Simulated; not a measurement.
# CH6BNSi: one molecule under many settings

How do the results and run time of CH6BNSi respond when the settings are drawn wide?

Computed with an electronic-structure code, Gaussian basis. Level: the settings change from run to run.

### 1 The relaxed structure

An earlier PBE0-D4 in a triple-zeta def2 set relaxation fixed the geometry.

10 atoms, charge 0, spin multiplicity 1.

Atoms are counted from 1 here; the program's logs count them from 0.

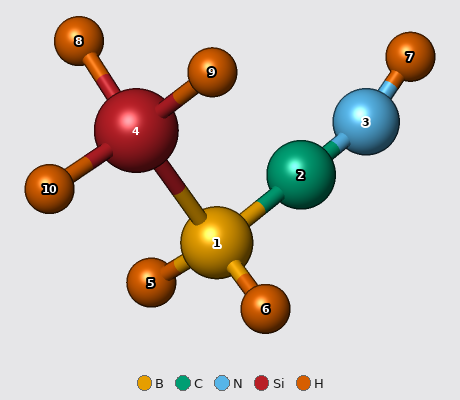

The geometry (boron amber, carbon teal, nitrogen blue, silicon red, hydrogen orange); atoms are numbered from 1 in the order of the file.

### 2 SPW92/x2c-TZVPPall

Contents of in.yaml:

```yaml
crystal:
  periodic: [false, false, false]
  atoms:
    - {symbol: B, position_ang: [-0.121470, 0.863249, -0.443554]}
    - {symbol: C, position_ang: [-1.069991, -0.242272, -0.813842]}
    - {symbol: N, position_ang: [-1.800262, -1.101471, -1.095876]}
    - {symbol: Si, position_ang: [1.126583, 0.033509, 0.924690]}
    - {symbol: H, position_ang: [0.512746, 1.176985, -1.421430]}
    - {symbol: H, position_ang: [-0.746184, 1.754778, 0.077791]}
    - {symbol: H, position_ang: [-2.241341, -1.994509, -1.122925]}
    - {symbol: H, position_ang: [1.885254, -1.135755, 0.388192]}
    - {symbol: H, position_ang: [0.414152, -0.453514, 2.143593]}
    - {symbol: H, position_ang: [2.123813, 1.047799, 1.366159]}
basis:
  gaussian: {orbitals: x2c-TZVPPall}
hamiltonian: {xc: {name: SPW92}}
```

The run is started by

```console
$ dft run in.yaml --threads 2 --pin off --events-out ev --progress --plain --max-ram 4352MiB
```

Standard output:

```text
Functional definition: SPW92
  name "SPW92"
  cite "Dirac, Proc. Camb. Phil. Soc. 26, 376 (1930) doi:10.1017/S0305004100016108"
  cite "Slater, Phys. Rev. 81, 385 (1951) doi:10.1103/PhysRev.81.385"
  cite "Perdew & Wang, Phys. Rev. B 45, 13244 (1992) doi:10.1103/PhysRevB.45.13244"
  exchange = slater_x
  correlation = pw_c
1161 factors; their error is unknown
mean field evaluation 1: about -11125.7395 eV, gradient 5.8e1 eV
mean field evaluation 2: about -11120.9671 eV, gradient 6.9e1 eV
mean field evaluation 4: about -11134.1613 eV, gradient 8.0e0 eV
mean field evaluation 8: about -11134.3655 eV, gradient 1.8e-1 eV
mean field evaluation 16: about -11134.3461 eV, gradient 1.6e-4 eV
mean field -11134.34605507 eV, -409.1796703929 hartree, gradient 2.6e-5 eV, S^2 0.000000; 0 other end points of the search recorded, 0 dependent functions left out
reference -11134.34609540 eV, -409.1796718751 hartree; 19, 19 occupied and 200, 200 virtual orbitals, 1161 factors
Total energy: -11134.34609540 eV, -409.1796718751 hartree
Relativity: scalar
```

It took 1.3 s on 2 threads of Arm Neoverse V2, shared host.

### 3 r2SCAN50/aug-cc-pVDZ

Options: charge +1, multiplicity 2, high accuracy.

Changes to in.yaml since step 2:

```diff
@@ -14,3 +14,6 @@
 basis:
-  gaussian: {orbitals: x2c-TZVPPall}
-hamiltonian: {xc: {name: SPW92}}
+  gaussian: {orbitals: aug-cc-pVDZ}
+total_charge: 1
+magnetization: {spin_polarized: true, initial_magnetization: 1}
+hamiltonian: {xc: {name: r2SCAN50}}
+accuracy: high
```

The command is unchanged.

Standard output:

```text
Functional definition: r2SCAN50
  name "r2SCAN50"
  cite "Bursch, Neugebauer, Ehlert & Grimme, J. Chem. Phys. 156, 134105 (2022) doi:10.1063/5.0086040"
  cite "Furness, Kaplan, Ning, Perdew & Sun, J. Phys. Chem. Lett. 11, 8208 (2020) doi:10.1021/acs.jpclett.0c02405"
  cite "Furness, Kaplan, Ning, Perdew & Sun, J. Phys. Chem. Lett. 11, 9248 (2020) doi:10.1021/acs.jpclett.0c03077"
  parent r2scan
  parameter a = 0.5
  parameter k0 = 0.174
  parameter k1 = 0.065
  parameter a1 = 4.9479
  exchange = (1 - a)*r2scan_x(k0 = k0, k1 = k1, a1 = a1) + a*exact_x
  correlation = r2scan_c
2931 factors; integrals over basis functions are off by at most 3.8e-9 eV
mean field evaluation 1: about -11155.0756 eV, gradient 3.7e1 eV
mean field evaluation 2: about -11153.9323 eV, gradient 3.9e1 eV
mean field evaluation 4: about -11164.2423 eV, gradient 4.1e0 eV
mean field evaluation 8: about -11164.4694 eV, gradient 7.2e-1 eV
mean field evaluation 16: about -11164.4808 eV, gradient 2.8e-3 eV
mean field evaluation 32: about -11164.4808 eV, gradient 1.6e-6 eV
mean field -11164.48079857 eV, -410.2871017905 hartree, gradient 4.7e-8 eV, S^2 0.767550; 0 other end points of the search recorded, 0 dependent functions left out
reference -11164.48080352 eV, -410.2871019726 hartree; 19, 18 occupied and 131, 132 virtual orbitals, 2931 factors
Total energy: -11164.48080352 eV, -410.2871019726 hartree
```

Run time: 30 s. Hardware: 2 threads of Arm Neoverse V2, shared host; peak memory 1 GiB.

⟨S²⟩ 0.768.

### 4 r2SCAN/6-31++G**

Options: atoms shaken by 0.08 Å, relativity set to none.

Contents of in.yaml:

```yaml
crystal:
  periodic: [false, false, false]
  atoms:
    - {symbol: B, position_ang: [-0.089381, 0.795475, -0.501158]}
    - {symbol: C, position_ang: [-1.147454, -0.104633, -0.779140]}
    - {symbol: N, position_ang: [-1.766100, -1.168768, -1.099017]}
    - {symbol: Si, position_ang: [1.245707, -0.021551, 0.855206]}
    - {symbol: H, position_ang: [0.552527, 1.191018, -1.202342]}
    - {symbol: H, position_ang: [-0.784893, 1.738838, 0.089951]}
    - {symbol: H, position_ang: [-2.208548, -1.934910, -1.301800]}
    - {symbol: H, position_ang: [1.947109, -1.090051, 0.315984]}
    - {symbol: H, position_ang: [0.424357, -0.613470, 2.130307]}
    - {symbol: H, position_ang: [2.183116, 1.068557, 1.327699]}
basis:
  gaussian: {orbitals: "6-31++G**"}
hamiltonian: {xc: {name: r2SCAN}, pseudopotentials: {relativity: none}}
output: {forces: true}
```

Launched as before.

Standard output:

```text
Functional definition: r2SCAN
  name "r2SCAN"
  cite "Furness, Kaplan, Ning, Perdew & Sun, J. Phys. Chem. Lett. 11, 8208 (2020) doi:10.1021/acs.jpclett.0c02405"
  cite "Furness, Kaplan, Ning, Perdew & Sun, J. Phys. Chem. Lett. 11, 9248 (2020) doi:10.1021/acs.jpclett.0c03077"
  parent r2scan
  parameter k0 = 0.174
  parameter k1 = 0.065
  parameter a1 = 4.9479
  exchange = r2scan_x(k0 = k0, k1 = k1, a1 = a1)
  correlation = r2scan_c
1172 factors; their error is unknown
mean field evaluation 1: about -11165.1104 eV, gradient 5.2e1 eV
mean field evaluation 2: about -11162.9244 eV, gradient 5.8e1 eV
mean field evaluation 4: about -11172.3916 eV, gradient 6.3e0 eV
mean field evaluation 8: about -11172.5033 eV, gradient 2.4e-1 eV
mean field evaluation 16: about -11172.4555 eV, gradient 9.9e-5 eV
mean field -11172.45553803 eV, -410.5801680602 hartree, gradient 2.3e-5 eV, S^2 0.000000; 0 other end points of the search recorded, 0 dependent functions left out
the calculation of the forces begins
reference -11172.45557268 eV, -410.5801693337 hartree; 19, 19 occupied and 97, 97 virtual orbitals, 1172 factors
Total energy: -11172.45557268 eV, -410.5801693337 hartree
Atom 0 at    -0.089381     0.795475    -0.501158 Å, force    -3.046379     1.159039     6.238708 eV/Å
Atom 1 at    -1.147454    -0.104633    -0.779140 Å, force    -3.829856    -9.321660    -3.306248 eV/Å
Atom 2 at    -1.766100    -1.168768    -1.099017 Å, force     6.346500    11.823940     3.369793 eV/Å
Atom 3 at     1.245707    -0.021551     0.855206 Å, force    -2.651110     1.350054     2.366195 eV/Å
Atom 4 at     0.552527     1.191018    -1.202342 Å, force     3.389911     2.217304    -4.748510 eV/Å
Atom 5 at    -0.784893     1.738838     0.089951 Å, force     1.058210    -0.773984    -0.335212 eV/Å
Atom 6 at    -2.208548    -1.934910    -1.301800 Å, force    -3.307923    -5.068398    -1.223591 eV/Å
Atom 7 at     1.947109    -1.090051     0.315984 Å, force     1.249570    -1.679685    -0.941377 eV/Å
Atom 8 at     0.424357    -0.613470     2.130307 Å, force     1.028441     0.648266    -1.264008 eV/Å
Atom 9 at     2.183116     1.068557     1.327699 Å, force    -0.237366    -0.354875    -0.155750 eV/Å
Dipole moment:    -0.357879    -0.457148    -0.293181 e Å
```

It took 3.2 s on 2 threads of Arm Neoverse V2, shared host.

Largest force 13.836 eV/Å, dipole 3.12 D.

### 5 LC-wPBE/def2-TZVPD

This run has multiplicity 3, atoms shaken by 0.03 Å, a grid of angular degree 23.

Contents of in.yaml:

```yaml
crystal:
  periodic: [false, false, false]
  atoms:
    - {symbol: B, position_ang: [-0.155319, 0.875238, -0.499750]}
    - {symbol: C, position_ang: [-1.085224, -0.252085, -0.811265]}
    - {symbol: N, position_ang: [-1.859167, -1.123407, -1.089106]}
    - {symbol: Si, position_ang: [1.088940, 0.100644, 0.942567]}
    - {symbol: H, position_ang: [0.489016, 1.162493, -1.377201]}
    - {symbol: H, position_ang: [-0.726786, 1.824372, 0.118942]}
    - {symbol: H, position_ang: [-2.238032, -1.976964, -1.135287]}
    - {symbol: H, position_ang: [1.903409, -1.134969, 0.377977]}
    - {symbol: H, position_ang: [0.376232, -0.423816, 2.138284]}
    - {symbol: H, position_ang: [2.111209, 1.037399, 1.379274]}
basis:
  gaussian: {orbitals: def2-TZVPD, final_grid: {core_spheres: 8, valence_spheres: 7, degree: 23}}
magnetization: {spin_polarized: true, initial_magnetization: 2}
hamiltonian: {xc: {name: LC-wPBE}}
```

The command is unchanged.

Standard output:

```text
Functional definition: LC-wPBE
  name "LC-wPBE"
  cite "Vydrov & Scuseria, J. Chem. Phys. 125, 234109 (2006) doi:10.1063/1.2409292"
  cite "Heyd & Scuseria, J. Chem. Phys. 120, 7274 (2004) doi:10.1063/1.1668634"
  cite "Ernzerhof & Perdew, J. Chem. Phys. 109, 3313 (1998) doi:10.1063/1.476928"
  cite "Perdew, Burke & Ernzerhof, Phys. Rev. Lett. 77, 3865 (1996) doi:10.1103/PhysRevLett.77.3865"
  parent pbe
  parameter omega = 0.4/bohr
  exchange = pbe_x_sr(omega) + exact_x_lr(omega)
  correlation = pbe_c
1099 factors; their error is unknown
575 factors; integrals over basis functions are off by at most 2.1e-5 eV
mean field evaluation 1: about -11164.9684 eV, gradient 2.9e1 eV
mean field evaluation 2: about -11166.0580 eV, gradient 2.6e1 eV
mean field evaluation 4: about -11169.0235 eV, gradient 2.3e0 eV
mean field evaluation 8: about -11169.1218 eV, gradient 4.6e-1 eV
mean field evaluation 16: about -11169.3293 eV, gradient 7.2e-4 eV
mean field -11169.32925699 eV, -410.4652793512 hartree, gradient 1.2e-5 eV, S^2 2.008568; 2 other end points of the search recorded, 0 dependent functions left out
reference -11169.32925701 eV, -410.4652793518 hartree; 20, 18 occupied and 188, 190 virtual orbitals, 1099 factors
Total energy: -11169.32925701 eV, -410.4652793518 hartree
```

It took 9.5 s on 2 threads of Arm Neoverse V2, shared host; peak memory 0.69 GiB.

⟨S²⟩ 2.009.

### 6 B2PLYP/6-31G*

This run has charge -1, multiplicity 2, a point charge of 1.00 e beside it.

Contents of in.yaml:

```yaml
crystal:
  periodic: [false, false, false]
  atoms:
    - {symbol: B, position_ang: [-0.121470, 0.863249, -0.443554]}
    - {symbol: C, position_ang: [-1.069991, -0.242272, -0.813842]}
    - {symbol: N, position_ang: [-1.800262, -1.101471, -1.095876]}
    - {symbol: Si, position_ang: [1.126583, 0.033509, 0.924690]}
    - {symbol: H, position_ang: [0.512746, 1.176985, -1.421430]}
    - {symbol: H, position_ang: [-0.746184, 1.754778, 0.077791]}
    - {symbol: H, position_ang: [-2.241341, -1.994509, -1.122925]}
    - {symbol: H, position_ang: [1.885254, -1.135755, 0.388192]}
    - {symbol: H, position_ang: [0.414152, -0.453514, 2.143593]}
    - {symbol: H, position_ang: [2.123813, 1.047799, 1.366159]}
basis:
  gaussian: {orbitals: "6-31G*", point_charges: [{charge: 1.00, position_ang: [5.113, -0.336, 0.836]}]}
total_charge: -1
magnetization: {spin_polarized: true, initial_magnetization: 1}
hamiltonian: {xc: {name: B2PLYP}}
output: {forces: true}
```

Launched as before.

Standard output:

```text
Functional definition: B2PLYP
  name "B2PLYP"
  cite "Grimme, J. Chem. Phys. 124, 034108 (2006) doi:10.1063/1.2148954"
  cite "Becke, Phys. Rev. A 38, 3098 (1988) doi:10.1103/PhysRevA.38.3098"
  cite "Lee, Yang & Parr, Phys. Rev. B 37, 785 (1988) doi:10.1103/PhysRevB.37.785"
  parameter a = 0.53
  parameter c = 0.27
  exchange = (1 - a)*b88_x + a*exact_x
  correlation = (1 - c)*lyp_c + c*(mp2_os + mp2_ss)
779 factors; integrals over basis functions are off by at most 5.7e-4 eV
mean field evaluation 1: about -11164.5269 eV, gradient 1.4e1 eV
mean field evaluation 2: about -11164.5805 eV, gradient 1.4e1 eV
mean field evaluation 4: about -11166.3654 eV, gradient 2.4e0 eV
mean field evaluation 8: about -11166.5280 eV, gradient 4.9e-1 eV
mean field evaluation 16: about -11166.5378 eV, gradient 9.4e-3 eV
mean field evaluation 32: about -11166.5378 eV, gradient 8.1e-6 eV
mean field -11166.53784467 eV, -410.3626968405 hartree, gradient 8.1e-6 eV, S^2 0.760450; 2 other end points of the search recorded, 0 dependent functions left out
8 core orbitals not correlated: weight in the atoms' cores, before any rotation towards them, 1.000 or more for the frozen orbitals, at most 0.000 for the correlated occupied ones
reference -11166.53801464 eV, -410.3627030869 hartree; 12, 11 occupied and 56, 57 virtual orbitals, 779 factors
second order -15.37465049 eV of doubles, -0.00000000 eV of singles
the calculation of the forces begins
Total energy: -11170.68917028 eV, -410.5152552426 hartree
Atom 0 at    -0.121470     0.863249    -0.443554 Å, force    -0.080953    -0.162340    -0.072709 eV/Å
Atom 1 at    -1.069991    -0.242272    -0.813842 Å, force     3.358771     3.776547     1.420461 eV/Å
Atom 2 at    -1.800262    -1.101471    -1.095876 Å, force    -4.986132    -3.071373    -3.136492 eV/Å
Atom 3 at     1.126583     0.033509     0.924690 Å, force    -0.393552     0.438779    -0.060645 eV/Å
Atom 4 at     0.512746     1.176985    -1.421430 Å, force     0.240411     0.287350    -0.089774 eV/Å
Atom 5 at    -0.746184     1.754778     0.077791 Å, force     0.155575     0.250537     0.088420 eV/Å
Atom 6 at    -2.241341    -1.994509    -1.122925 Å, force     0.521754    -1.294567     1.016106 eV/Å
Atom 7 at     1.885254    -1.135755     0.388192 Å, force     0.538755    -0.178447     0.012433 eV/Å
Atom 8 at     0.414152    -0.453514     2.143593 Å, force     0.339477    -0.071938     0.171372 eV/Å
Atom 9 at     2.123813     1.047799     1.366159 Å, force     1.132270    -0.060374     0.608790 eV/Å
Dipole moment:    -0.811409    -0.531301    -0.239358 e Å
```

It took 7.5 s on 2 threads of Arm Neoverse V2, shared host.

Largest force 6.643 eV/Å, ⟨S²⟩ 0.760.

(Part 1 of 2 ends here.)
